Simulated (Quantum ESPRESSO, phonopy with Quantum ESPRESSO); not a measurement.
# NaF (Fm-3m): a volume series of phonon spectra, part 6 of 8

Wanted: mode Grüneisen parameters of NaF and a free-energy fit over volumes.

Experimental results on record:
- volume expansion coefficient 95.1 1e-6/K and heat capacity C_P per formula unit 46.9 J/mol/K near room temperature (given in “High-Throughput Prediction of Finite-Temperature Properties using the Quasi-Harmonic Approximation”, 2016, arXiv:1603.06924)
- volume expansion coefficient 102.6 1e-6/K near room temperature (given in “Descriptors for thermal expansion in solids”, 2017, arXiv:1701.03966)

Quantum ESPRESSO 7.5; DFT LDA, scalar-relativistic, plane waves, GBRV ultrasoft pseudopotentials.

So far. Step 5 (Zone-centre response): The Born charges sum to zero within 0.0034 e; the rest is removed before use. Acoustic frequencies in this log differ from zero by the error of the sum rule, which ph.x does not impose. Step 6 (Forces on a displaced cell, k-mesh 4×4×4): At this level the gap is 6.34 eV on the k-mesh of the self-consistent run, which can miss the band edges.

## Step 8: Phonons, k-mesh 8×8×8, supercell k mesh 4×4×4

This step: DFT LDA, scalar-relativistic, plane waves, GBRV ultrasoft pseudopotentials (phonopy with Quantum ESPRESSO 4.10.0 / 7.5).

The job ended after 31 s (8 threads of AMD EPYC 9R45, shared host; 3.8 min of CPU time).

Numbers from this step:

```
point group                              : m-3m
highest frequency                        : 427.8 cm⁻¹
Debye temperature from the second moment : 464 K
lowest frequency on the path             : 0 cm⁻¹
zero-point energy                        : 0.08923 eV/cell
Γ frequencies                            : 0, 0, 0, 277.7, 277.7, 277.7 cm⁻¹ (negative: imaginary)
```

Phonopy, LO-TO term from ph.x's tensors. The phonon branches at the labelled points (cm⁻¹):

```csv
point,branch 1,branch 2,branch 3,branch 4,branch 5,branch 6
Γ,0,0,0,278,278,428
X,142,142,264,292,292,313
U,162,220,234,270,291,307
jump to K,162,220,234,270,291,307
Γ,0,0,0,278,278,428
L,198,198,222,222,316,320
W,208,208,226,246,303,303
X,142,142,264,292,292,313
```

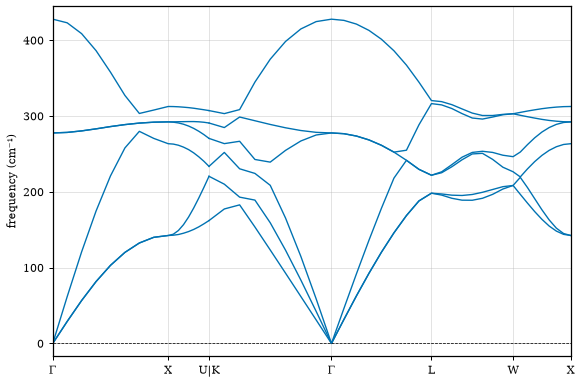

Phonon branches along the path.

Harmonic. Thermo, by row:

```csv
T (K),F_vib (meV/atom),S (J/mol-atom/K),C_V (J/mol-atom/K)
0,44.62,0,0
50,44.52,0.801,2.499
100,43.14,4.998,10.58
150,39.13,10.47,16.27
200,32.34,15.63,19.39
250,23.04,20.16,21.15
300,11.55,24.12,22.21
350,-1.87,27.6,22.89
400,-16.99,30.69,23.35
450,-33.62,33.46,23.67
500,-51.62,35.96,23.9
550,-70.86,38.25,24.08
600,-91.23,40.35,24.21
650,-112.7,42.29,24.32
700,-135.1,44.1,24.4
750,-158.3,45.78,24.47
800,-182.5,47.37,24.53
850,-207.4,48.85,24.57
900,-233.1,50.26,24.61
950,-259.5,51.59,24.65
1000,-286.6,52.86,24.68
```

The modes has structure finer than the step of the table below, so its rows give means over 25 cm⁻¹, whole bins alone (the curve runs from -10 to 450 cm⁻¹). Peaks (cm⁻¹: height): F 172.1: 0.00859, 232.9: 0.0219, 290.7: 0.0272, 305.1: 0.0263; Na 198.2: 0.0222, 293.6: 0.0227.

Phonopy on the run's constants, 21x21x21 mesh, Gaussian sigma 3.3 cm⁻¹. Modes against wavenumber; means over each step; values in 1/cm⁻¹/cell:

```csv
wavenumber (cm⁻¹),F,Na
25,1.1e-4,1.4e-4
50,4.7e-4,5.7e-4
75,0.00112,0.00138
100,0.00217,0.00273
125,0.00408,0.00535
150,0.00772,0.0110
175,0.00819,0.0145
200,0.00601,0.0169
225,0.0148,0.00928
250,0.0168,0.0137
275,0.0209,0.0185
300,0.0234,0.0158
325,0.00595,0.00360
350,0.00355,0.00277
375,0.00250,0.00205
400,0.00169,0.00140
425,5.1e-4,4.2e-4
```

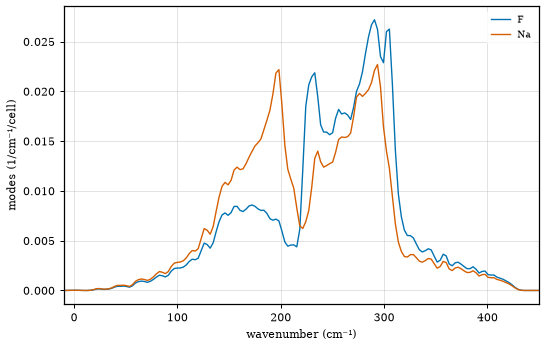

Modes, plotted against wavenumber.

No LO-TO term. Modes at Γ, with each element's share of the kinetic energy:

```csv
mode,frequency (cm⁻¹),symmetry,Na %,F %
1,0.0,T1u,55,45
2,0.0,T1u,55,45
3,0.0,T1u,55,45
4,277.7,T1u,45,55
5,277.7,T1u,45,55
6,277.7,T1u,45,55
```

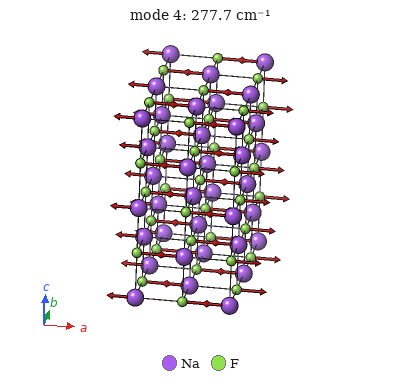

Displacement patterns of mode 4 at Γ; arrows are exaggerated. 1×2×2 conventional cells are drawn. Some periodic images of atoms are drawn too.

No mode is imaginary beyond numerical noise along the path.

The time given is that of the 2 pw.x runs on displaced cells behind this step.

## Step 9: Self-consistent run, V/V0 1.015

A tight ground state at this cell gives the energy of this member; its pressure is the stress at this cutoff, which can carry an offset from the finite basis.

This step: DFT LDA, scalar-relativistic, plane waves, GBRV ultrasoft pseudopotentials (Quantum ESPRESSO 7.5).

System of this step: NaF. Symmetry: Fm-3m, No. 225, cubic system. Conventional cell: a = 4.545 Å, b = 4.545 Å, c = 4.545 Å, α = 90.00°, β = 90.00°, γ = 90.00°. Na has 6 F at 2.27 Å nearest. F has 6 Na at 2.27 Å nearest. Farther neighbours and most contacts between anions are not listed.

The input, scf.in:

```
&CONTROL
  calculation = 'scf'
  prefix      = 'x'
  outdir      = './tmp'
  pseudo_dir  = './pseudo'
  tprnfor     = .true.
  tstress     = .true.
/
&SYSTEM
  ibrav       = 0
  nat         = 2
  ntyp        = 2
  ecutwfc     = 45.0
  ecutrho     = 270.0
  occupations = 'fixed'
  nbnd        = 10
/
&ELECTRONS
  conv_thr         = 1.0d-12
  mixing_beta      = 0.7
  electron_maxstep = 100
/
ATOMIC_SPECIES
 Na     22.9898  Na.upf
 F      18.9984  F.upf
CELL_PARAMETERS angstrom
     0.000000000    2.272748964    2.272748964
     2.272748964    0.000000000    2.272748964
     2.272748964    2.272748964    0.000000000
ATOMIC_POSITIONS crystal
 Na     0.000000000   0.000000000   0.000000000
 F      0.500000000   0.500000000   0.500000000
K_POINTS automatic
 8 8 8 0 0 0
```

Run with:

```
OMP_NUM_THREADS=1 mpirun -n 8 pw.x -nk 8 -in scf.in > scf.out
```

Output:

```text
[banner, memory and clock lines left out]
Program PWSCF v.7.5

     Message from routine setup:
     using ibrav=0 with symmetry is DISCOURAGED, use correct ibrav instead

     G-vector sticks info

     bravais-lattice index     =            0
     lattice parameter (alat)  =       6.0739  a.u.
     unit-cell volume          =     158.4459 (a.u.)^3
     number of atoms/cell      =            2
     number of atomic types    =            2
     number of electrons       =        16.00
[...]
atom    2 type  2   force =     0.00000000    0.00000000    0.00000000

     Total force =     0.000000     Total SCF correction =     0.000000

     Computing stress (Cartesian axis) and pressure

          total   stress  (Ry/bohr**3)                   (kbar)     P=       -8.86
  -0.00006025  -0.00000000  -0.00000000           -8.86       -0.00       -0.00
  -0.00000000  -0.00006025  -0.00000000           -0.00       -8.86       -0.00
  -0.00000000  -0.00000000  -0.00006025           -0.00       -0.00       -8.86

     XML data file, charge density, pseudopotentials, collected wavefunctions
[key lines of the parts left out:]
!    total energy              =    -143.93144372 Ry
convergence has been achieved in  11 iterations
```

Run time: 1.3 s. Hardware: 8 MPI ranks; 9 s of CPU time.

At this level the gap is 6.25 eV on the k-mesh of the self-consistent run, which can miss the band edges.

## Step 10: Born charges and dielectric tensor

In a polar crystal the Born charges and ε∞ give the long-range dipole term that a finite supercell misses. They are those of this k-mesh and were not tested on a denser one; where the gap is small they converge slowly, and the LO modes with them.

The input, ph.in:

```
phonons
&INPUTPH
  prefix = 'x'
  outdir = './tmp'
  fildyn = 'x.dyn'
  tr2_ph = 1.0d-18
  epsil  = .true.
/
0.000000000 0.000000000 0.000000000
```

scf.in is that of step 9.

Run with:

```
OMP_NUM_THREADS=1 mpirun -n 8 ph.x -nk 8 -in ph.in > ph.out
```

Output:

```text
[banner, memory and clock lines left out]
Program PHONON v.7.5

     ./tmp/x.save/

     IMPORTANT: XC functional enforced from input :
     Exchange-correlation= PZ
                           (   1   1   0   0   0   0   0)
     Any further DFT definition will be discarded
     Please, verify this is what you really want

     G-vector sticks info

     Reading collected, re-writing distributed wavefunctions in ./tmp/

     Number and degeneracy of irreps per q-point
       N         xq(1)         xq(2)         xq(3)   N irreps
[...]
freq (    1) =      -0.290878 [THz] =      -9.702643 [cm-1]
     freq (    2) =      -0.290878 [THz] =      -9.702643 [cm-1]
     freq (    3) =      -0.290878 [THz] =      -9.702643 [cm-1]
     freq (    4) =       8.031688 [THz] =     267.908289 [cm-1]
     freq (    5) =       8.031688 [THz] =     267.908289 [cm-1]
     freq (    6) =       8.031688 [THz] =     267.908289 [cm-1]
 **************************************************************************

     Mode symmetry, O_h (m-3m)  point group:

     freq (   1-   3) =         -9.7  [cm-1]   --> T_1u G_15  G_4- I
     freq (   4-   6) =        267.9  [cm-1]   --> T_1u G_15  G_4- I
```

The job ended after 5.7 s (8 MPI ranks; 43 s of CPU time).

The Born charges sum to zero within 0.0034 e; the rest is removed before use. Acoustic frequencies in this log differ from zero by the error of the sum rule, which ph.x does not impose.

## Step 11: A displaced supercell, k-mesh 4×4×4

One atom (for the harmonic constants) or a pair of atoms (for the cubic ones) is moved by a few hundredths of an ångström; the forces on all atoms give a column of force constants. The threshold is tight because the forces are small.

System of this step: NaF. The structure is orthorhombic, space group Imm2 (No. 44). Conventional cell: a = 6.428 Å, b = 9.091 Å, c = 6.428 Å, α = 90.00°, β = 90.00°, γ = 90.00°. Na has 6 F at 2.26 to 2.29 Å nearest. Na has 6 F at 2.27 Å nearest. Nearest to Na lie 6 F at 2.27 Å. Nearest to F lie 6 Na at 2.27 Å. Farther neighbours and most contacts between anions are not listed.

The input, disp-00001.in:

```
&CONTROL
  calculation = 'scf'
  prefix      = 'x'
  outdir      = './tmp'
  pseudo_dir  = './pseudo'
  tprnfor     = .true.
  disk_io     = 'none'
/
&SYSTEM
  ibrav       = 0
  nat         = 16
  ntyp        = 2
  ecutwfc     = 45.0
  ecutrho     = 270.0
  occupations = 'fixed'
  nbnd        = 66
/
&ELECTRONS
  conv_thr         = 1.0d-11
  mixing_beta      = 0.7
  electron_maxstep = 100
/
ATOMIC_SPECIES
 Na     22.9898  Na.upf
 F      18.9984  F.upf
CELL_PARAMETERS angstrom
     0.000000000    4.545497928    4.545497928
     4.545497928    0.000000000    4.545497928
     4.545497928    4.545497928    0.000000000
ATOMIC_POSITIONS crystal
 Na     0.003111240   0.000000000   0.000000000
 Na     0.500000000   0.000000000   0.000000000
 Na     0.000000000   0.500000000   0.000000000
 Na     0.500000000   0.500000000   0.000000000
 Na     0.000000000   0.000000000   0.500000000
 Na     0.500000000   0.000000000   0.500000000
 Na     0.000000000   0.500000000   0.500000000
 Na     0.500000000   0.500000000   0.500000000
 F      0.250000000   0.250000000   0.250000000
 F      0.750000000   0.250000000   0.250000000
 F      0.250000000   0.750000000   0.250000000
 F      0.750000000   0.750000000   0.250000000
 F      0.250000000   0.250000000   0.750000000
 F      0.750000000   0.250000000   0.750000000
 F      0.250000000   0.750000000   0.750000000
 F      0.750000000   0.750000000   0.750000000
K_POINTS automatic
 4 4 4 0 0 0
```

Run with:

```
OMP_NUM_THREADS=1 mpirun -n 4 pw.x -nk 4 -in disp-00001.in > disp-00001.out
```

Output:

```text
[banner, memory and clock lines left out]
Program PWSCF v.7.5

     Message from routine setup:
     using ibrav=0 with symmetry is DISCOURAGED, use correct ibrav instead

     G-vector sticks info

     bravais-lattice index     =            0
     lattice parameter (alat)  =      12.1477  a.u.
     unit-cell volume          =    1267.5672 (a.u.)^3
     number of atoms/cell      =           16
     number of atomic types    =            2
     number of electrons       =       128.00
[...]
atom    1 type  1   force =     0.00000000   -0.00246465   -0.00246465
     atom    2 type  1   force =     0.00000000    0.00070462    0.00070462
     atom    3 type  1   force =     0.00046457   -0.00009336    0.00023991
[...]
atom   15 type  2   force =     0.00000368    0.00014007    0.00014007
     atom   16 type  2   force =     0.00000246   -0.00006949   -0.00006949

     Total force =     0.003976     Total SCF correction =     0.000000
     Message from routine punch:
     Nothing written, as per user request (disk_io='none')
[key lines of the parts left out:]
!    total energy              =   -1151.45148174 Ry
convergence has been achieved in  12 iterations
```

Run time: 25 s. Hardware: 4 MPI ranks.

## Step 12: Lattice dynamics at this volume, k-mesh 8×8×8, supercell k mesh 4×4×4

This step: DFT LDA, scalar-relativistic, plane waves, GBRV ultrasoft pseudopotentials (phonopy with Quantum ESPRESSO 4.10.0 / 7.5).

Run time: 28 s. Hardware: 8 threads.

No mode is imaginary beyond numerical noise along the path. The highest zone-centre mode (no LO–TO term) moved by -3.4 % for a volume change of +1.5 %.

The time given is that of the 2 pw.x runs on displaced cells behind this step.

## Step 13: Ground state at this cell, V/V0 0.985

A tight ground state at this cell gives the energy of this member; its pressure is the stress at this cutoff, which can carry an offset from the finite basis.

This step: DFT LDA, scalar-relativistic, plane waves, GBRV ultrasoft pseudopotentials (Quantum ESPRESSO 7.5).

System of this step: NaF. Symmetry: Fm-3m, No. 225, cubic system. The conventional cell has a = 4.500 Å, b = 4.500 Å, c = 4.500 Å, α = 90.00°, β = 90.00°, γ = 90.00°. Nearest to Na lie 6 F at 2.25 Å. Nearest to F lie 6 Na at 2.25 Å. Farther neighbours and most contacts between anions are not listed.

Changes to scf.in since step 10:

```diff
@@ -26,5 +26,5 @@
 CELL_PARAMETERS angstrom
-     0.000000000    2.272748964    2.272748964
-     2.272748964    0.000000000    2.272748964
-     2.272748964    2.272748964    0.000000000
+     0.000000000    2.250133046    2.250133046
+     2.250133046    0.000000000    2.250133046
+     2.250133046    2.250133046    0.000000000
 ATOMIC_POSITIONS crystal
```

Run with:

```
OMP_NUM_THREADS=1 mpirun -n 8 pw.x -nk 8 -in scf.in > scf.out
```

Output:

```text
[banner, memory and clock lines left out]
Program PWSCF v.7.5

     Message from routine setup:
     using ibrav=0 with symmetry is DISCOURAGED, use correct ibrav instead

     G-vector sticks info

     bravais-lattice index     =            0
     lattice parameter (alat)  =       6.0134  a.u.
     unit-cell volume          =     153.7628 (a.u.)^3
     number of atoms/cell      =            2
     number of atomic types    =            2
     number of electrons       =        16.00
[...]
atom    2 type  2   force =    -0.00000000    0.00000000    0.00000000

     Total force =     0.000000     Total SCF correction =     0.000000

     Computing stress (Cartesian axis) and pressure

          total   stress  (Ry/bohr**3)                   (kbar)     P=        9.59
   0.00006519  -0.00000000   0.00000000            9.59       -0.00        0.00
  -0.00000000   0.00006519   0.00000000           -0.00        9.59        0.00
   0.00000000   0.00000000   0.00006519            0.00        0.00        9.59

     XML data file, charge density, pseudopotentials, collected wavefunctions
[key lines of the parts left out:]
!    total energy              =    -143.93141360 Ry
convergence has been achieved in  11 iterations
```

Wall time 1.3 s (8 MPI ranks); 9 s of CPU time.

The run ends at a pressure of 0.96 GPa.

## Step 14: Zone-centre response

In a polar crystal the Born charges and ε∞ give the long-range dipole term that a finite supercell misses. They are those of this k-mesh and were not tested on a denser one; where the gap is small they converge slowly, and the LO modes with them.

ph.in is that of step 10.

scf.in is that of step 13.

Run with:

```
OMP_NUM_THREADS=1 mpirun -n 8 ph.x -nk 8 -in ph.in > ph.out
```

Output:

```text
[banner, memory and clock lines left out]
Program PHONON v.7.5

     ./tmp/x.save/

     IMPORTANT: XC functional enforced from input :
     Exchange-correlation= PZ
                           (   1   1   0   0   0   0   0)
     Any further DFT definition will be discarded
     Please, verify this is what you really want

     G-vector sticks info

     Reading collected, re-writing distributed wavefunctions in ./tmp/

     Number and degeneracy of irreps per q-point
       N         xq(1)         xq(2)         xq(3)   N irreps
[...]
freq (    1) =      -0.265786 [THz] =      -8.865675 [cm-1]
     freq (    2) =      -0.265786 [THz] =      -8.865675 [cm-1]
     freq (    3) =      -0.265786 [THz] =      -8.865675 [cm-1]
     freq (    4) =       8.613643 [THz] =     287.320220 [cm-1]
     freq (    5) =       8.613643 [THz] =     287.320220 [cm-1]
     freq (    6) =       8.613643 [THz] =     287.320220 [cm-1]
 **************************************************************************

     Mode symmetry, O_h (m-3m)  point group:

     freq (   1-   3) =         -8.9  [cm-1]   --> T_1u G_15  G_4- I
     freq (   4-   6) =        287.3  [cm-1]   --> T_1u G_15  G_4- I
```

It took 5.7 s on 8 MPI ranks; 42 s of CPU time.

The Born charges sum to zero within 0.0034 e; the rest is removed before use. Acoustic frequencies in this log differ from zero by the error of the sum rule, which ph.x does not impose.

## Step 15: Forces on a displaced cell, k-mesh 4×4×4 (run 3)

One atom (for the harmonic constants) or a pair of atoms (for the cubic ones) is moved by a few hundredths of an ångström; the forces on all atoms give a column of force constants. The threshold is tight because the forces are small.

System of this step: NaF. The structure is orthorhombic, space group Imm2 (No. 44). The conventional cell has a = 6.364 Å, b = 9.001 Å, c = 6.364 Å, α = 90.00°, β = 90.00°, γ = 90.00°. Nearest to Na lie 6 F at 2.24 to 2.26 Å. Nearest to Na lie 6 F at 2.25 Å. Nearest to F lie 6 Na at 2.25 Å. Farther neighbours and most contacts between anions are not listed.

Changes to disp-00001.in since step 11:

```diff
@@ -26,7 +26,7 @@
 CELL_PARAMETERS angstrom
-     0.000000000    4.545497928    4.545497928
-     4.545497928    0.000000000    4.545497928
-     4.545497928    4.545497928    0.000000000
+     0.000000000    4.500266092    4.500266092
+     4.500266092    0.000000000    4.500266092
+     4.500266092    4.500266092    0.000000000
 ATOMIC_POSITIONS crystal
- Na     0.003111240   0.000000000   0.000000000
+ Na     0.003142511   0.000000000   0.000000000
  Na     0.500000000   0.000000000   0.000000000
```

Run with:

```
OMP_NUM_THREADS=1 mpirun -n 4 pw.x -nk 4 -in disp-00001.in > disp-00001.out
```

Output:

```text
[banner, memory and clock lines left out]
Program PWSCF v.7.5

     Message from routine setup:
     using ibrav=0 with symmetry is DISCOURAGED, use correct ibrav instead

     G-vector sticks info

     bravais-lattice index     =            0
     lattice parameter (alat)  =      12.0269  a.u.
     unit-cell volume          =    1230.1021 (a.u.)^3
     number of atoms/cell      =           16
     number of atomic types    =            2
     number of electrons       =       128.00
[...]
atom    1 type  1   force =    -0.00000000   -0.00272881   -0.00272881
     atom    2 type  1   force =    -0.00000000    0.00073048    0.00073048
     atom    3 type  1   force =     0.00047826   -0.00009818    0.00025207
[...]
atom   15 type  2   force =     0.00000469    0.00013205    0.00013205
     atom   16 type  2   force =     0.00000256   -0.00007127   -0.00007127

     Total force =     0.004397     Total SCF correction =     0.000000
     Message from routine punch:
     Nothing written, as per user request (disk_io='none')
[key lines of the parts left out:]
!    total energy              =   -1151.45123429 Ry
convergence has been achieved in  13 iterations
```

Wall time 26 s (4 MPI ranks).

## Step 16: Phonons, k-mesh 8×8×8, supercell k mesh 4×4×4 (run 2)

This step: DFT LDA, scalar-relativistic, plane waves, GBRV ultrasoft pseudopotentials (phonopy with Quantum ESPRESSO 4.10.0 / 7.5).

It took 30 s on 8 threads.

No mode is imaginary beyond numerical noise along the path. The highest zone-centre mode (no LO–TO term) moved by +3.6 % for a volume change of -1.5 %.

The time given is that of the 2 pw.x runs on displaced cells behind this step.

## Step 17: Ground state at this cell, V/V0 1.03

A tight ground state at this cell gives the energy of this member; its pressure is the stress at this cutoff, which can carry an offset from the finite basis.

This step: DFT LDA, scalar-relativistic, plane waves, GBRV ultrasoft pseudopotentials (Quantum ESPRESSO 7.5).

System of this step: NaF. The structure is cubic, space group Fm-3m (No. 225). Conventional cell: a = 4.568 Å, b = 4.568 Å, c = 4.568 Å, α = 90.00°, β = 90.00°, γ = 90.00°. Nearest to Na lie 6 F at 2.28 Å. Nearest to F lie 6 Na at 2.28 Å. Farther neighbours and most contacts between anions are not listed.

Changes to scf.in since step 14:

```diff
@@ -26,5 +26,5 @@
 CELL_PARAMETERS angstrom
-     0.000000000    2.250133046    2.250133046
-     2.250133046    0.000000000    2.250133046
-     2.250133046    2.250133046    0.000000000
+     0.000000000    2.283890068    2.283890068
+     2.283890068    0.000000000    2.283890068
+     2.283890068    2.283890068    0.000000000
 ATOMIC_POSITIONS crystal
```

Run with:

```
OMP_NUM_THREADS=1 mpirun -n 8 pw.x -nk 8 -in scf.in > scf.out
```

Output:

```text
[banner, memory and clock lines left out]
Program PWSCF v.7.5

     Message from routine setup:
     using ibrav=0 with symmetry is DISCOURAGED, use correct ibrav instead

     G-vector sticks info

     bravais-lattice index     =            0
     lattice parameter (alat)  =       6.1036  a.u.
     unit-cell volume          =     160.7875 (a.u.)^3
     number of atoms/cell      =            2
     number of atomic types    =            2
     number of electrons       =        16.00
[...]
atom    2 type  2   force =    -0.00000000    0.00000000    0.00000000

     Total force =     0.000000     Total SCF correction =     0.000000

     Computing stress (Cartesian axis) and pressure

          total   stress  (Ry/bohr**3)                   (kbar)     P=      -16.97
  -0.00011533  -0.00000000  -0.00000000          -16.97       -0.00       -0.00
  -0.00000000  -0.00011533  -0.00000000           -0.00      -16.97       -0.00
  -0.00000000  -0.00000000  -0.00011533           -0.00       -0.00      -16.97

     XML data file, charge density, pseudopotentials, collected wavefunctions
[key lines of the parts left out:]
!    total energy              =    -143.93124837 Ry
convergence has been achieved in  11 iterations
```

The job ended after 1.5 s (8 MPI ranks).

The run ends at a pressure of -1.70 GPa.

(Part 6 of 8 ends here.)

[Logs are printed without paths, hosts, clocks, repeated set-up lines and the standing remarks that a program may print on its own settings, such as how far it seeks lower states.]

[Hosts, paths, dates, database ids (printed as entryN), source tags and the programs' standing remarks are cut or masked in the printed files.]

[A step with changed settings may run another functional than the one named; its input shows which.]

[Of the runs on displaced cells, only some may be shown.]
